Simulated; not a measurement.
## Run report: CH₄O, geometry relaxation

The run: geometry relaxation of CH₄O. Method and program: RKS PBE0-D4/def2-TZVP.

Figures and captions count atoms from 1; the log counts them from 0 in places.

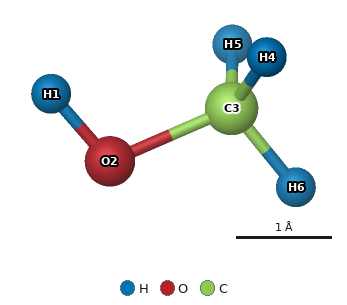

**Figure 1.** The input geometry (ball-and-stick view, seen at a tilt; atoms are numbered from 1 in the order of the input).

## The input
```yaml
crystal:
  periodic: [false, false, false]
  atoms:
    - {symbol: H, position_ang: [-0.673553, -1.259715, -1.001787]}
    - {symbol: O, position_ang: [-0.883852, -0.459700, -0.514122]}
    - {symbol: C, position_ang: [-1.177263, -0.807339, 0.823760]}
    - {symbol: H, position_ang: [-0.324281, -1.280460, 1.323656]}
    - {symbol: H, position_ang: [-2.045351, -1.472218, 0.890247]}
    - {symbol: H, position_ang: [-1.411454, 0.118633, 1.348523]}
basis:
  gaussian: {orbitals: def2-TZVP}
hamiltonian: {xc: pbe0, dispersion: d4}
relax: {f_tol: 0.005, max_steps: 200}
```

Machine: 4 threads of AMD EPYC, 31 GiB of memory available, shared host.

Command:
```bash
dft run in.yaml --threads 4 --pin off --events-out ev --progress --plain --max-ram 9574MiB
```

## Output
```
Functional definition: PBE0
  name "PBE0"
  cite "Adamo & Barone, J. Chem. Phys. 110, 6158 (1999) doi:10.1063/1.478522"
  cite "Perdew, Burke & Ernzerhof, Phys. Rev. Lett. 77, 3865 (1996) doi:10.1103/PhysRevLett.77.3865"
  parent pbe
  parameter a = 0.25
  parameter kappa = 0.804
  parameter beta = 0.06672455060314922
  exchange = (1 - a)*pbe_x(kappa = kappa, mu = beta*pi^2/3) + a*exact_x
  correlation = pbe_c(beta = beta)
507 factors; their error is unknown
mean field evaluation 1: about -3142.3219 eV, gradient 4.8e1 eV
mean field evaluation 2: about -3139.4582 eV, gradient 6.3e1 eV
mean field evaluation 4: about -3146.6430 eV, gradient 2.2e0 eV
mean field evaluation 8: about -3146.6494 eV, gradient 2.8e-2 eV
mean field -3146.64943155 eV, -115.6372337340 hartree, gradient 1.8e-5 eV, S^2 0.000000; 0 other end points of the search recorded, 0 dependent functions left out
the calculation of the forces begins
reference -3146.64945390 eV, -115.6372345551 hartree; 9, 9 occupied and 77, 77 virtual orbitals, 507 factors
relax step   1: F+E_penalty+E_count = -3146.68299260 eV  Δ(F+E_penalty+E_count) = +0.000e0 eV  max|allowed force component| = 2.214e-1 eV/Å  Δτ_max = 0.0000 Å  (23 SCF iters, accepted)
these checks for a lower state are left out or cut short: starts, cluster_reference, orbital_swaps, neighbouring_geometries, increment
507 factors; their error is unknown
mean field evaluation 16: about -3146.6526 eV, gradient 2.5e-4 eV
mean field -3146.65007791 eV, -115.6372574872 hartree, gradient 1.3e-5 eV, S^2 0.000000; 0 other end points of the search recorded, 0 dependent functions left out
the calculation of the forces begins
reference -3146.65010028 eV, -115.6372583092 hartree; 9, 9 occupied and 77, 77 virtual orbitals, 507 factors
relax step   2: F+E_penalty+E_count = -3146.68364440 eV  Δ(F+E_penalty+E_count) = -6.518e-4 eV  max|allowed force component| = 1.089e-1 eV/Å  Δτ_max = 0.0038 Å  (29 SCF iters, accepted)
these checks for a lower state are left out or cut short: starts, cluster_reference, orbital_swaps, neighbouring_geometries, increment
507 factors; their error is unknown
mean field -3146.65021980 eV, -115.6372627014 hartree, gradient 1.3e-5 eV, S^2 0.000000; 0 other end points of the search recorded, 0 dependent functions left out
the calculation of the forces begins
reference -3146.65024219 eV, -115.6372635245 hartree; 9, 9 occupied and 77, 77 virtual orbitals, 507 factors
relax step   3: F+E_penalty+E_count = -3146.68379355 eV  Δ(F+E_penalty+E_count) = -1.492e-4 eV  max|allowed force component| = 1.328e-2 eV/Å  Δτ_max = 0.0024 Å  (29 SCF iters, accepted)
these checks for a lower state are left out or cut short: starts, cluster_reference, orbital_swaps, neighbouring_geometries, increment
507 factors; their error is unknown
mean field evaluation 32: about -3146.6502 eV, gradient 9.8e-5 eV
mean field -3146.65022562 eV, -115.6372629152 hartree, gradient 1.3e-5 eV, S^2 0.000000; 0 other end points of the search recorded, 0 dependent functions left out
the calculation of the forces begins
reference -3146.65024801 eV, -115.6372637383 hartree; 9, 9 occupied and 77, 77 virtual orbitals, 507 factors
relax step   4: F+E_penalty+E_count = -3146.68379910 eV  Δ(F+E_penalty+E_count) = -5.552e-6 eV  max|allowed force component| = 5.211e-3 eV/Å  Δτ_max = 0.0008 Å  (29 SCF iters, accepted)
these checks for a lower state are left out or cut short: starts, cluster_reference, orbital_swaps, neighbouring_geometries, increment
507 factors; their error is unknown
mean field -3146.65022649 eV, -115.6372629475 hartree, gradient 1.3e-5 eV, S^2 0.000000; 0 other end points of the search recorded, 0 dependent functions left out
the calculation of the forces begins
reference -3146.65024889 eV, -115.6372637705 hartree; 9, 9 occupied and 77, 77 virtual orbitals, 507 factors
relax step   5: F+E_penalty+E_count = -3146.68379983 eV  Δ(F+E_penalty+E_count) = -7.312e-7 eV  max|allowed force component| = 8.126e-4 eV/Å  Δτ_max = 0.0002 Å  (29 SCF iters, accepted)
```

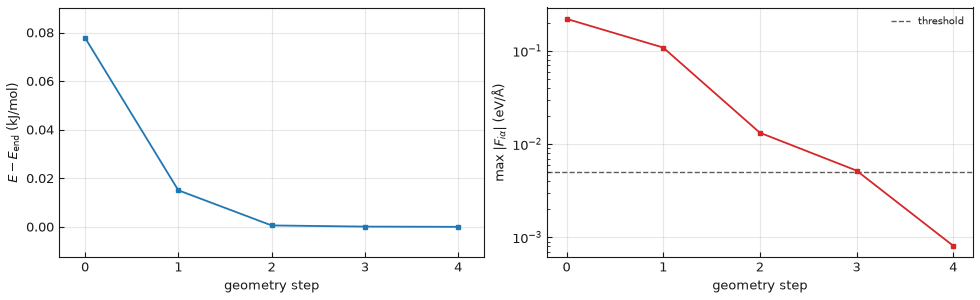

**Figure 2.** Progress of the relaxation, step by step (the first geometry is step 0 here and step 1 in the log). After 4 geometry steps the energy has fallen by 0.08 kJ/mol. The largest force component goes from 0.22 to 0.00081 eV/Å. The largest moves after the best rigid fit, 0.005 Å, are those of C3 and H5. Largest moves by element: C 0.005 Å, H 0.005 Å, O 0.002 Å. Among the contacts that change: O2–C3 1.413 → 1.409 Å. (Atoms are counted from 1 in the order of the input.)

```
507 factors; their error is unknown
mean field -3146.65022649 eV, -115.6372629475 hartree, gradient 1.3e-5 eV, S^2 0.000000; 1 other end points of the search recorded, 0 dependent functions left out
the calculation of the forces begins
reference -3146.65024889 eV, -115.6372637705 hartree; 9, 9 occupied and 77, 77 virtual orbitals, 507 factors
Total energy: -3146.68382223 eV, -115.6384975681 hartree
Atom 0 at    -0.673099    -1.258463    -0.999597 Å, force     0.000155    -0.000686    -0.000272 eV/Å
Atom 1 at    -0.883111    -0.458104    -0.514447 Å, force    -0.000174     0.000813     0.000304 eV/Å
Atom 2 at    -1.176694    -0.807202     0.818638 Å, force     0.000032    -0.000147    -0.000053 eV/Å
Atom 3 at    -0.326022    -1.281517     1.323732 Å, force     0.000108     0.000045     0.000054 eV/Å
Atom 4 at    -2.045484    -1.472873     0.894946 Å, force    -0.000131     0.000036     0.000011 eV/Å
Atom 5 at    -1.411344     0.117360     1.347004 Å, force     0.000010    -0.000061    -0.000044 eV/Å
Dipole moment:     0.009283    -0.330433     0.110179 e Å
```

## Trajectory as extended XYZ (Å, eV, eV/Å), 5 frames, from step=1 to step=5
```
6
Properties=species:S:1:pos:R:3:forces:R:3 step=1 energy=-3146.68299
H    -0.6736   -1.2597   -1.0018   -0.0176   0.0322   0.0582
O    -0.8839   -0.4597   -0.5141    0.0060  -0.0085   0.0532
C    -1.1773   -0.8073    0.8238    0.0466   0.0150  -0.2214
H    -0.3243   -1.2805    1.3237   -0.0014  -0.0172   0.0353
H    -2.0454   -1.4722    0.8902   -0.0259  -0.0265   0.0627
H    -1.4115    0.1186    1.3485   -0.0076   0.0050   0.0119
6
Properties=species:S:1:pos:R:3:forces:R:3 step=2 energy=-3146.68364
H    -0.6731   -1.2584   -1.0006   -0.0039   0.0042   0.0144
O    -0.8831   -0.4583   -0.5146   -0.0082  -0.0131   0.0508
C    -1.1771   -0.8079    0.8209    0.0266   0.0300  -0.1089
H    -0.3255   -1.2812    1.3239    0.0031  -0.0098   0.0139
H    -2.0457   -1.4728    0.8940   -0.0123  -0.0130   0.0173
H    -1.4112    0.1178    1.3467   -0.0052   0.0016   0.0125
6
Properties=species:S:1:pos:R:3:forces:R:3 step=3 energy=-3146.68379
H    -0.6733   -1.2586   -0.9989    0.0008   0.0016  -0.0037
O    -0.8831   -0.4580   -0.5141    0.0028   0.0005  -0.0133
C    -1.1767   -0.8071    0.8186   -0.0020  -0.0001   0.0073
H    -0.3259   -1.2816    1.3232   -0.0008   0.0006   0.0041
H    -2.0454   -1.4729    0.8945   -0.0010   0.0004   0.0032
H    -1.4114    0.1175    1.3469    0.0002  -0.0030   0.0024
6
Properties=species:S:1:pos:R:3:forces:R:3 step=4 energy=-3146.68380
H    -0.6731   -1.2585   -0.9996    0.0003  -0.0003  -0.0008
O    -0.8830   -0.4580   -0.5146   -0.0013  -0.0011   0.0052
C    -1.1767   -0.8072    0.8186   -0.0002  -0.0008   0.0000
H    -0.3261   -1.2815    1.3238    0.0000   0.0006  -0.0016
H    -2.0455   -1.4729    0.8950    0.0009   0.0007  -0.0017
H    -1.4114    0.1173    1.3471    0.0003   0.0010  -0.0012
6
Properties=species:S:1:pos:R:3:forces:R:3 step=5 energy=-3146.68380
H    -0.6731   -1.2585   -0.9996    0.0002  -0.0007  -0.0003
O    -0.8831   -0.4581   -0.5144   -0.0002   0.0008   0.0003
C    -1.1767   -0.8072    0.8186    0.0000  -0.0001  -0.0001
H    -0.3260   -1.2815    1.3237    0.0001   0.0000   0.0001
H    -2.0455   -1.4729    0.8949   -0.0001   0.0000   0.0000
H    -1.4113    0.1174    1.3470    0.0000  -0.0001   0.0000
```

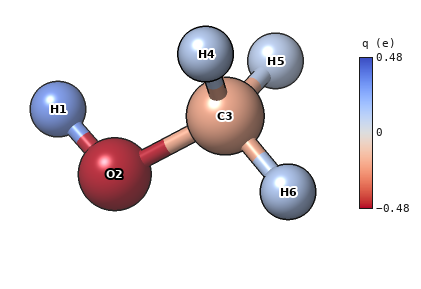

**Figure 3.** Mulliken charges, as the colour of each atom (ball-and-stick view, seen at a tilt; atoms are numbered from 1 in the order of the input; Mulliken charges depend strongly on the basis). By element: H +0.11 to +0.31, O −0.46 and C −0.19 e.

## Summary

- outcome: converged
- total energy: −3146.6838 eV
- mean-field energy: −3146.6502 eV
- dispersion energy: −0.0336 eV
- SCF solution under orbital rotations: stable
- largest force (length of the vector) at the end: 0.001 eV/Å
- dipole moment: 1.67 D
- wall time: 2.4 s (CPU time 7.8 s)
- peak memory: 0.43 GiB
